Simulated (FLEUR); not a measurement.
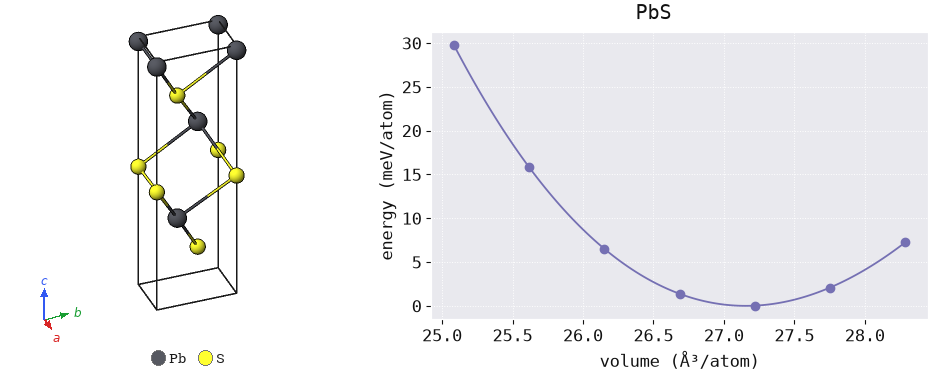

The figure shows the energy against volume for PbS, space group R3m (No. 160). The conventional cell is drawn beside the plot.

Cell as given: a = 4.227 Å, b = 4.227 Å, c = 4.227 Å, α = 59.98°, β = 59.98°, γ = 59.98°; 2 atoms.

Method: all-electron LAPW DFT, no spin polarisation; energies at scaled volumes of the given cell, shape and fractions fixed, counted from the fit's minimum, third-order Birch-Murnaghan fit (FLEUR MaX-R8.1 (patched build s14)). Level: PBE.

- k mesh: 8×8×8
- occupations: Fermi–Dirac
- smearing width: 0.05 eV
- potentials: all electron
- program settings: basis FLAPW, kmax 3.86 1/bohr

Question: How stiff is the solid, and where is its volume at rest?

Answer: A third-order Birch–Murnaghan fit gives V0 = 27.16 Å³/atom, B0 = 52.8 GPa and B′ = 4.1.

Limits of the calculation: spin-orbit coupling left out, heavy elements; shape and atomic fractions are frozen while scaling, which makes layered, chain and framework solids too stiff.
